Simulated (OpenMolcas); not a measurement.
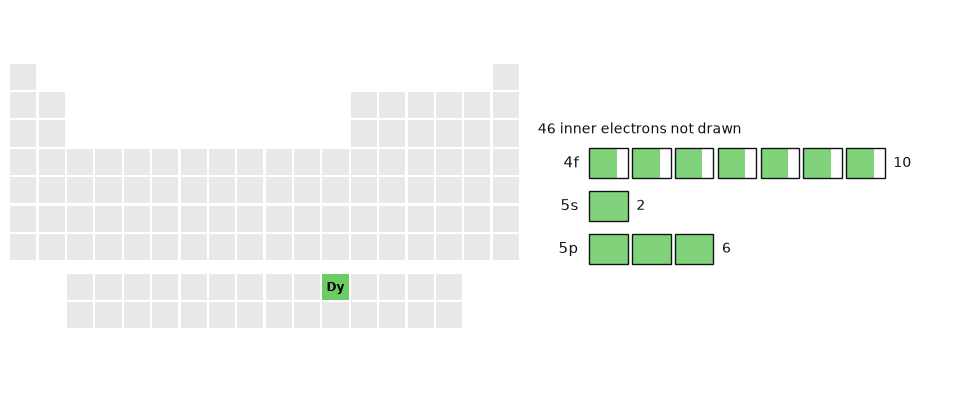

Figure 1. Left, the place of dysprosium in the periodic table; right, the outer shells of the leading configuration of the lowest level: a box for each of the 2l + 1 orbitals, shaded by the share of the shell that is filled, with the electron count at the right.

## Multiconfigurational calculation for Dy²⁺ (part 1 of 2)

- system: Dy²⁺, among 8 point charges of −2 e at 2.86 Å, cube (Oh), whose field is part of the energies.
- method: state-averaged CASSCF, active space 10 electrons in the shell 4f, basis ANO-RCC-VDZP, DKH2 scalar Hamiltonian, spin-orbit coupling by RASSI with atomic mean-field integrals (OpenMolcas)

### Input
```
&GATEWAY
Coord
1

Dy 0.0 0.0 0.0
Basis=ANO-RCC-VDZP
Group=XYZ
NoMove
AngMom=0.0 0.0 0.0
AMFI
XField
4 Angstrom 0
1.651222 1.651222 1.651222 -2.000000
1.651222 1.651222 -1.651222 -2.000000
1.651222 -1.651222 1.651222 -2.000000
1.651222 -1.651222 -1.651222 -2.000000
&SEWARD
&RASSCF
FileOrb=start.orb
Symmetry=1
Spin=5
nActEl=10 0 0
Inactive=15 12
Ras2=0 7
CIRoot=35 35 1
SDav=35
CIMx=300
Iter=120 100
PrWF=0.3
OrbListing=Nothing
MaxOrb=0
>>> COPY $Project.JobIph JOB001
&RASSCF
FileOrb=start.orb
Symmetry=1
Spin=3
nActEl=10 0 0
Inactive=15 12
Ras2=0 7
CIRoot=162 162 1
SDav=210
CIMx=300
Iter=120 100
PrWF=0.3
OrbListing=Nothing
MaxOrb=0
CIOnly
>>> COPY $Project.JobIph JOB002
&RASSCF
FileOrb=start.orb
Symmetry=1
Spin=1
nActEl=10 0 0
Inactive=15 12
Ras2=0 7
CIRoot=162 162 1
SDav=196
CIMx=300
Iter=120 100
PrWF=0.3
OrbListing=Nothing
MaxOrb=0
CIOnly
>>> COPY $Project.JobIph JOB003
&RASSI
NrOfJobIphs=3 32 106 31
1 2 3 4 5 6 7 8 9 10 11 12 13 14 15 16 17 18 19 20 21 22 23 24 25 26 27
28 29 30 31 32
1 2 3 4 5 6 7 8 9 10 11 12 13 14 15 16 17 18 19 20 21 22 23 24 25 26 27
28 29 30 31 32 33 34 35 36 37 38 39 40 41 42 43 44 45 46 47 48 49 50 51
52 53 54 55 56 57 58 59 60 61 62 63 64 65 66 67 68 69 70 71 72 73 74 75
76 77 78 79 80 81 82 83 84 85 86 87 88 89 90 91 92 93 94 95 96 97 98 99
100 101 102 103 104 105 106
1 2 3 4 5 6 7 8 9 10 11 12 13 14 15 16 17 18 19 20 21 22 23 24 25 26 27
28 29 30 31
IphNames
JOB001
JOB002
JOB003
EJob
SpinOrbit
DIPRint=1.0
SOCoupling=1000.0
Subsets=2
Property=9
'ANGMOM' 1 'ANGMOM' 2 'ANGMOM' 3 'MLTPL  1' 1 'MLTPL  1' 2 'MLTPL  1' 3
'AMFI' 1 'AMFI' 2 'AMFI' 3
SOProperty=3
'ANGMOM' 1 'ANGMOM' 2 'ANGMOM' 3
```

The file start.orb holds starting orbitals from an earlier step. A driver script formed the levels outside the program, from RASSI's spin-orbit matrix and the active-space energies, averaged over the components of each term or state.

Hardware: 1 CPU thread, shared host.

Run as:
```bash
OMP_NUM_THREADS=1 MOLCAS_MEM=2252 MOLCAS_PROJECT=a pymolcas a.inp > a.log  # once for each step of the input, in one work folder
```

### Output (extracts)
```
--- SEWARD ---
Basis set label: DY.ANO-RCC...7S6P4D2F1G.

      Electronic valence basis set:
      ------------------
      Associated Effective Charge  66.000000 au
      Associated Actual Charge     66.000000 au
      Nuclear Model: Point charge

      Shell  nPrim  nBasis  Cartesian Spherical Contaminant
         s      25       7        X
         p      22       6        X
         d      15       4                 X
         f      11       2                 X
         g       4       1                 X
                  Relativistic Douglas-Kroll-Hess integrals:
                    - DKH order of Hamiltonian: 2
                    - DKH order of Properties : 0
                  Atomic mean-field integrals
--- RASSCF ---
Wave function specifications:
      -----------------------------

      Number of closed shell electrons          54
      Number of electrons in active shells      10
      Max number of holes in RAS1 space          0
      Max nr of electrons in RAS3 space          0
      Number of inactive orbitals               27
      Number of active orbitals                  7
      Number of secondary orbitals              34
      Spin quantum number                      2.0
      State symmetry                             1
Orbital specifications:
      -----------------------

      Symmetry species                           1   2
                                                ag  au
      Frozen orbitals                            0   0
      Inactive orbitals                         15  12
      Active orbitals                            0   7
      RAS1 orbitals                              0   0
      RAS2 orbitals                              0   7
      RAS3 orbitals                              0   0
      Secondary orbitals                        21  13
      Deleted orbitals                           0   0
      Number of basis functions                 36  32
      Number of CSFs                            35
      Number of root(s) required                35
      Iter CI   SX   CI       RASSCF       Energy    max ROT     max BLB   max BLB  Level Ln srch  Step   QN
          iter iter root      energy       change     param      element    value   shift minimum  type update
 Nr of preliminary CI iterations:   1
      Total energies have been shifted. Add               -12000.00 au
        1   1    9    0  -151.60329593    0.00E+00  -3.05E-02   16  29 2 -1.11E-01*  0.02   0.00    SX    NO
        2   1    9    0  -151.59847358    4.82E-03* -3.57E-02   14  27 2  1.37E-01*  0.00   0.00    SX    NO
        3   1    9    0  -151.58709683    1.14E-02* -4.46E-02   16  29 2 -1.67E-01*  0.08   0.00    SX    NO
        4   1    9    0  -151.57067648    1.64E-02* -5.37E-02   18  31 2  2.11E-01*  0.00   0.00    SX    NO
        5   1    9    0  -151.55019809    2.05E-02* -3.50E-02   16  29 2 -2.43E-01*  0.15   0.45    SX   YES
        6   1    9    0  -151.61647653   -6.63E-02*  6.17E-03   14  27 2  4.81E-02*  0.00   0.84    QN   YES
        7   1    8    0  -151.61903438   -2.56E-03*  5.38E-04   18  31 2 -3.91E-03*  0.00   0.93    QN   YES
        8   1    7    0  -151.61905456   -2.02E-05* -1.21E-04   12  20 1  1.27E-04*  0.00   1.00    QN   YES
        9   1    6    0  -151.61905460   -4.73E-08*  2.28E-05   16  25 2 -1.63E-05   0.00   0.92    QN   YES
       10   1    4    0  -151.61905461   -1.64E-09  -2.50E-07    7  23 2 -2.89E-06   0.00   0.98    QN   YES
      Convergence after 10 iterations
       11   1    4    0  -151.61905461   -9.09E-12  -2.50E-07   13  26 1  2.16E-07   0.00   0.98    QN   YES
      Natural orbitals and occupation numbers for root  1
      sym 2:   1.433752   1.202698   1.498682   1.498682   1.498682   1.433752   1.433752
      Natural orbitals and occupation numbers for root  2
      sym 2:   1.348084   1.155039   1.468077   1.721776   1.575316   1.214352   1.517355
      Natural orbitals and occupation numbers for root  3
      sym 2:   1.798684   1.186571   1.068068   1.626748   1.535496   1.435628   1.348805
::    RASSCF root number  1 Total energy: -12151.69421076
::    RASSCF root number  2 Total energy: -12151.69411180
::    RASSCF root number  3 Total energy: -12151.69411180
::    RASSCF root number  4 Total energy: -12151.69411180
::    RASSCF root number  5 Total energy: -12151.69401608
::    RASSCF root number  6 Total energy: -12151.69401608
::    RASSCF root number  7 Total energy: -12151.69401608
::    RASSCF root number  8 Total energy: -12151.69392627
::    RASSCF root number  9 Total energy: -12151.69343977
::    RASSCF root number 10 Total energy: -12151.69343977
::    RASSCF root number 11 Total energy: -12151.69343977
::    RASSCF root number 12 Total energy: -12151.69340923
::    RASSCF root number 13 Total energy: -12151.69340923
::    RASSCF root number 14 Total energy: -12151.61965935
::    RASSCF root number 15 Total energy: -12151.61908350
::    RASSCF root number 16 Total energy: -12151.61908350
::    RASSCF root number 17 Total energy: -12151.61908350
::    RASSCF root number 18 Total energy: -12151.61906770
::    RASSCF root number 19 Total energy: -12151.61883674
::    RASSCF root number 20 Total energy: -12151.61883674
::    RASSCF root number 21 Total energy: -12151.61883674
::    RASSCF root number 22 Total energy: -12151.57699883
::    RASSCF root number 23 Total energy: -12151.57676588
::    RASSCF root number 24 Total energy: -12151.57676588
::    RASSCF root number 25 Total energy: -12151.57676588
::    RASSCF root number 26 Total energy: -12151.57660511
::    RASSCF root number 27 Total energy: -12151.57660511
::    RASSCF root number 28 Total energy: -12151.57547299
::    RASSCF root number 29 Total energy: -12151.57547299
::    RASSCF root number 30 Total energy: -12151.57547299
--- RASSCF ---
Wave function specifications:
      -----------------------------

      Number of closed shell electrons          54
      Number of electrons in active shells      10
      Max number of holes in RAS1 space          0
      Max nr of electrons in RAS3 space          0
      Number of inactive orbitals               27
      Number of active orbitals                  7
      Number of secondary orbitals              34
      Spin quantum number                      1.0
      State symmetry                             1
Orbital specifications:
      -----------------------

      Symmetry species                           1   2
                                                ag  au
      Frozen orbitals                            0   0
      Inactive orbitals                         15  12
      Active orbitals                            0   7
      RAS1 orbitals                              0   0
      RAS2 orbitals                              0   7
      RAS3 orbitals                              0   0
      Secondary orbitals                        21  13
      Deleted orbitals                           0   0
      Number of basis functions                 36  32
      Number of CSFs                           210
      Number of root(s) required               162
      Iter CI   SX   CI       RASSCF       Energy    max ROT     max BLB   max BLB  Level Ln srch  Step   QN
          iter iter root      energy       change     param      element    value   shift minimum  type update
 Nr of preliminary CI iterations:   1
        1   1    0    0-12151.51786063    0.00E+00   0.00E+00   16  29 2 -9.44E-03*  0.00   0.00    SX    NO
      Natural orbitals and occupation numbers for root  1
      sym 2:   1.440065   1.405682   1.445030   1.413113   1.437921   1.418486   1.439704
      Natural orbitals and occupation numbers for root  2
      sym 2:   1.442100   1.419022   1.437482   1.439949   1.406325   1.419319   1.435803
      Natural orbitals and occupation numbers for root  3
      sym 2:   1.444200   1.436954   1.439464   1.405448   1.439608   1.418580   1.415748
::    RASSCF root number  1 Total energy: -12151.60522718
::    RASSCF root number  2 Total energy: -12151.60522718
::    RASSCF root number  3 Total energy: -12151.60522718
::    RASSCF root number  4 Total energy: -12151.60520818
::    RASSCF root number  5 Total energy: -12151.60520818
::    RASSCF root number  6 Total energy: -12151.60519028
::    RASSCF root number  7 Total energy: -12151.60519028
::    RASSCF root number  8 Total energy: -12151.60519028
::    RASSCF root number  9 Total energy: -12151.60512616
::    RASSCF root number 10 Total energy: -12151.60508576
::    RASSCF root number 11 Total energy: -12151.60508576
::    RASSCF root number 12 Total energy: -12151.60508576
::    RASSCF root number 13 Total energy: -12151.60507029
::    RASSCF root number 14 Total energy: -12151.60507029
::    RASSCF root number 15 Total energy: -12151.60507029
::    RASSCF root number 16 Total energy: -12151.58068203
::    RASSCF root number 17 Total energy: -12151.58068203
::    RASSCF root number 18 Total energy: -12151.58068203
::    RASSCF root number 19 Total energy: -12151.58062700
::    RASSCF root number 20 Total energy: -12151.58062700
::    RASSCF root number 21 Total energy: -12151.58031275
::    RASSCF root number 22 Total energy: -12151.58031275
::    RASSCF root number 23 Total energy: -12151.58031275
::    RASSCF root number 24 Total energy: -12151.58007561
::    RASSCF root number 25 Total energy: -12151.58007561
::    RASSCF root number 26 Total energy: -12151.58007561
::    RASSCF root number 27 Total energy: -12151.57104003
::    RASSCF root number 28 Total energy: -12151.57104003
::    RASSCF root number 29 Total energy: -12151.57099158
::    RASSCF root number 30 Total energy: -12151.57099158
--- RASSCF ---
Wave function specifications:
      -----------------------------

      Number of closed shell electrons          54
      Number of electrons in active shells      10
      Max number of holes in RAS1 space          0
      Max nr of electrons in RAS3 space          0
      Number of inactive orbitals               27
      Number of active orbitals                  7
      Number of secondary orbitals              34
      Spin quantum number                      0.0
      State symmetry                             1
Orbital specifications:
      -----------------------

      Symmetry species                           1   2
                                                ag  au
      Frozen orbitals                            0   0
      Inactive orbitals                         15  12
      Active orbitals                            0   7
      RAS1 orbitals                              0   0
      RAS2 orbitals                              0   7
      RAS3 orbitals                              0   0
      Secondary orbitals                        21  13
      Deleted orbitals                           0   0
      Number of basis functions                 36  32
      Number of CSFs                           196
      Number of root(s) required               162
      Iter CI   SX   CI       RASSCF       Energy    max ROT     max BLB   max BLB  Level Ln srch  Step   QN
          iter iter root      energy       change     param      element    value   shift minimum  type update
 Nr of preliminary CI iterations:   1
        1   1    0    0-12151.44271005    0.00E+00   0.00E+00   16  29 2 -1.63E-02*  0.00   0.00    SX    NO
      Natural orbitals and occupation numbers for root  1
      sym 2:   1.774888   1.089239   1.279414   1.330764   1.270475   1.607347   1.647874
      Natural orbitals and occupation numbers for root  2
      sym 2:   1.769664   1.089262   1.332374   1.277030   1.269729   1.653927   1.608015
      Natural orbitals and occupation numbers for root  3
      sym 2:   1.642212   1.089378   1.263256   1.265413   1.341640   1.658899   1.739201
::    RASSCF root number  1 Total energy: -12151.55106019
::    RASSCF root number  2 Total energy: -12151.55106019
::    RASSCF root number  3 Total energy: -12151.55106019
::    RASSCF root number  4 Total energy: -12151.55105087
::    RASSCF root number  5 Total energy: -12151.55103074
::    RASSCF root number  6 Total energy: -12151.55103074
::    RASSCF root number  7 Total energy: -12151.55103074
::    RASSCF root number  8 Total energy: -12151.55101395
::    RASSCF root number  9 Total energy: -12151.55101395
::    RASSCF root number 10 Total energy: -12151.55076472
::    RASSCF root number 11 Total energy: -12151.55076472
::    RASSCF root number 12 Total energy: -12151.55076472
::    RASSCF root number 13 Total energy: -12151.55073436
::    RASSCF root number 14 Total energy: -12151.55073436
::    RASSCF root number 15 Total energy: -12151.55073436
::    RASSCF root number 16 Total energy: -12151.55073420
::    RASSCF root number 17 Total energy: -12151.55073420
::    RASSCF root number 18 Total energy: -12151.53514393
::    RASSCF root number 19 Total energy: -12151.53514393
::    RASSCF root number 20 Total energy: -12151.53439542
::    RASSCF root number 21 Total energy: -12151.53439542
::    RASSCF root number 22 Total energy: -12151.53439542
::    RASSCF root number 23 Total energy: -12151.52291055
::    RASSCF root number 24 Total energy: -12151.52291055
::    RASSCF root number 25 Total energy: -12151.52291055
::    RASSCF root number 26 Total energy: -12151.52203909
::    RASSCF root number 27 Total energy: -12151.52203909
::    RASSCF root number 28 Total energy: -12151.52185296
::    RASSCF root number 29 Total energy: -12151.52185296
::    RASSCF root number 30 Total energy: -12151.52185296
```

(Continued in part 2.) Outcome of the run: converged.

Run time: the OpenMolcas run behind this needed 84 s on one thread (processor not recorded).
